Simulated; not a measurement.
# Relaxation around a Ta interstitial in KTaO₃

A Ta interstitial in KTaO₃, a crystal with space group Pm3̄m: neutral, in a supercell of 41 atoms whose total spin moment was set to 1 μB. The atoms were relaxed with LDA.

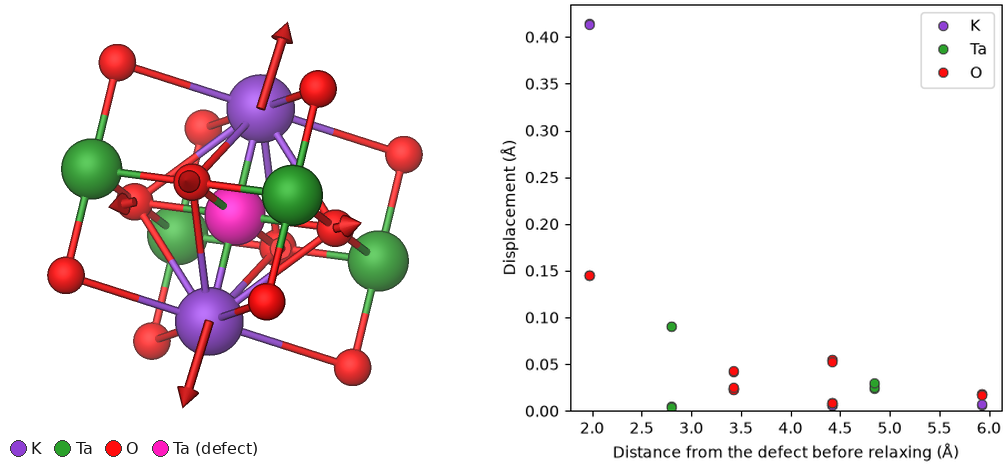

Left: the surroundings of the defect before relaxing, with arrows 4 times as long as the displacements. Right: how far each other atom moves.

The nearest neighbours of the Ta atom are two K and four O. Their distance from it grows from 1.98 to 2.21 Å on average. They don't all do so alike: afterwards they lie between 2.11 and 2.39 Å away. The largest displacement of another atom is 0.41 Å; beyond 4.0 Å, half the shortest distance between a defect and its periodic image, no atom moves by more than 0.06 Å.

Measured cost: 91 s on 4 threads of Intel Xeon Platinum 8488C (Sapphire Rapids), shared host (relaxation of atoms, LDA, spin-polarised, K8Ta9O24, 41 atoms, k-mesh 1×1×1, cutoff 420 eV).
